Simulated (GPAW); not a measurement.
# What local fields do to PbI₂

PbI₂, trigonal, space group P3̄m1 (No. 164), with a = 4.469 Å and c = 6.782 Å. The response was computed with LDA in GPAW, in the random-phase approximation with local fields, on a mesh of 12 × 12 × 12 k-points, with Lorentzian lines of 0.20 eV full width, widened afterwards by a Gaussian of 0.32 eV to dampen the ripples of the k-mesh. The field points across the optic axis.

An outer field makes the electrons answer unevenly within the cell, and that unevenness acts back on them. Leaving it out gives the dashed curve.

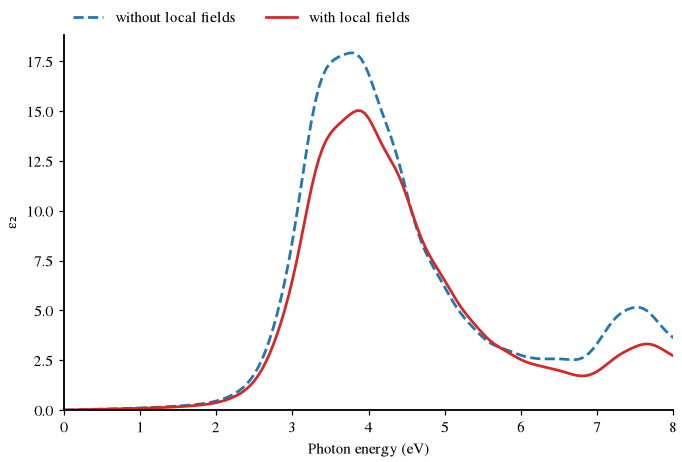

Local fields take the electrons' dielectric constant ε∞ from 8.25 to 7.16, a change of −13.3 %. Over the range shown they shrink the area under ε₂ by 16 %. The tallest peak of ε₂ stays near 3.9 eV while its height goes from 17.9 to 15.0.

Weak waves in the curves can still stem from the k-mesh. The attraction between electron and hole is left out; it would move strength to lower energies. Two errors of the gap work against each other: LDA as a rule makes it too small, and leaving out spin–orbit coupling, which is sizeable for Pb and I, as a rule makes it too large.

Wall times in the study that this comes from, which may hold more runs than are used here (GPAW, LDA, PbI2, 3 atoms, cutoff 450 eV), all on 1 thread of Arm Neoverse V2, shared host:

| run | k-mesh | local-field cutoff | wall time |
| --- | --- | --- | --- |
| SCF | 6×6×4 | – | 13 s |
| states at fixed density | 12×12×12 | – | 22 min |
| dielectric function | 12×12×12 | 60 eV | 2.1 min |

Each time is that of one step. Some steps read the files of earlier runs, which need not all be listed here.
